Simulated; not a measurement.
# How BAs expands on heating

BAs (space group F4̄3m, No. 216); a = 4.764 Å. Computed with PBE+D3(BJ) phonons from the program in the quasi-harmonic approximation.

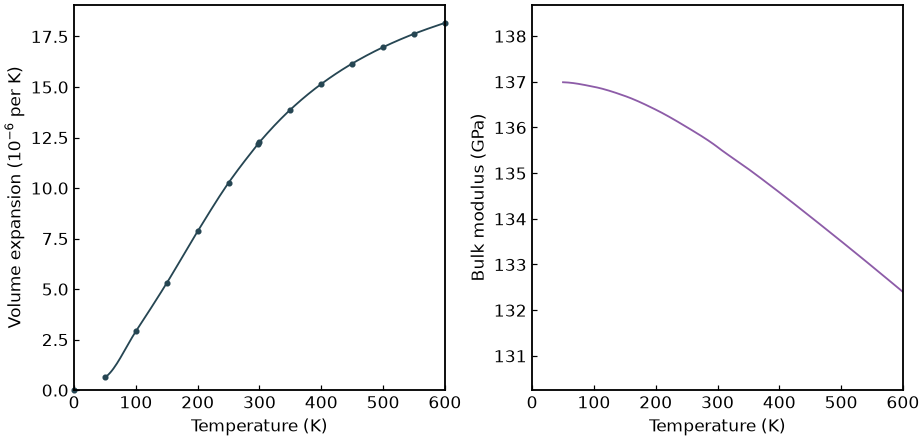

At 300 K the volume grows by 12.3 × 10⁻⁶ per kelvin, which is 4.1 × 10⁻⁶ for a length. The bulk modulus falls from 137 GPa near 0 K to 132 GPa at 600 K. The quasi-harmonic approximation behind this lets the phonons depend on the volume and on nothing else, which fails near melting.

The run (DFPT phonons and thermal expansion, PBE+D3(BJ), BAs, 2 atoms, k-mesh 12×12×12, cutoff 487.2 eV, q-mesh 4×4×4) took 12 min on 4 threads of Arm Neoverse V2, shared host.
